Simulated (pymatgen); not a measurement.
# Neutron powder lines of YNiC₂

YNiC₂ is orthorhombic, space group Amm2 (No. 38). What is shown is a simulation from the crystal structure: neutrons of 1.1545 Å, from 1° to 55°, kinematic theory, B factors of 1.1 to 1.7 Å². Lines under 2 % of the strongest are left out.

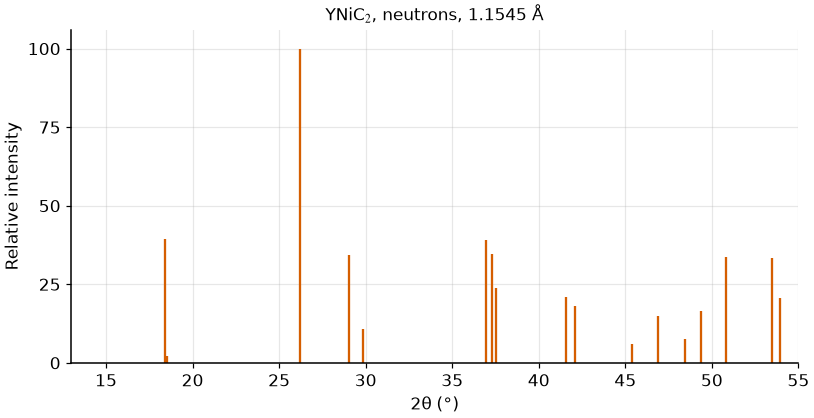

**Which spacing of lattice planes gives the strongest line?** d = λ / (2 sin θ) = 1.1545 / (2 × sin 13.110°) = 2.545 Å; the planes are (111).

**Where would the line at 36.94° stand with neutrons of 1.8 Å?** The spacing stays at 1.822 Å, so sin θ = 1.8 / (2 × 1.822) = 0.4940 and 2θ = 59.2°.

Measured cost: 2.1 s on 1 thread of Arm Neoverse N1, shared host (pymatgen, neutron powder pattern, YNiC2).
